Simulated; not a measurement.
# MoSe₂ and WSe₂: how the bands change down the column

MoSe₂ and WSe₂ in single layers of one structure, both computed with LDA and spin–orbit coupling. They differ in one element alone, Mo and W, which stand in one column of the periodic table. Each panel has its zero at its own valence-band top.

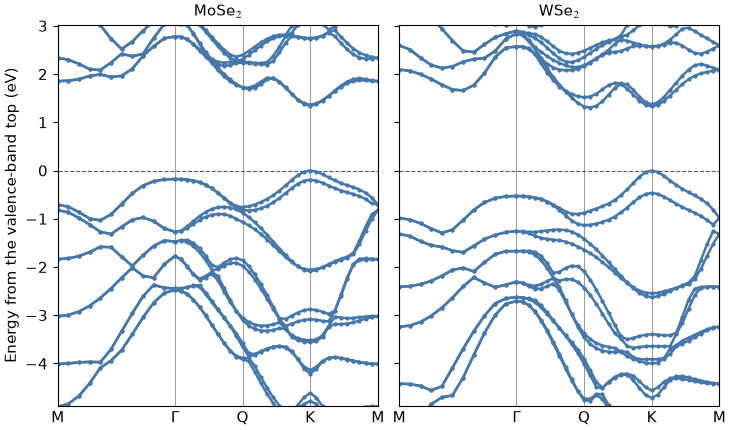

| compound | a (Å) | gap on the path (eV) | kind | valence top | conduction bottom |
| --- | --- | --- | --- | --- | --- |
| MoSe₂ | 3.29 | 1.34 | direct | K | K |
| WSe₂ | 3.29 | 1.30 | indirect | K | between Q and K (about 9 % of the way from Q) |

From MoSe₂ to WSe₂ the gap falls, from 1.34 to 1.30 eV. MoSe₂ is direct and WSe₂ is indirect. Spin–orbit coupling is included.

Wall times of the underlying runs (LDA, spin-orbit, 3 atoms, k-mesh 12×12×1, cutoff 420 eV), on shared hosts:

| run | formula | hardware | wall time |
| --- | --- | --- | --- |
| SCF, fields at the nuclei and bands | MoSe2 | 4 threads of Arm Neoverse V2 | 39 s |
| SCF and bands | WSe2 | 4 threads of Intel Xeon at 2.50GHz (Skylake/Cascade Lake) | 72 s |
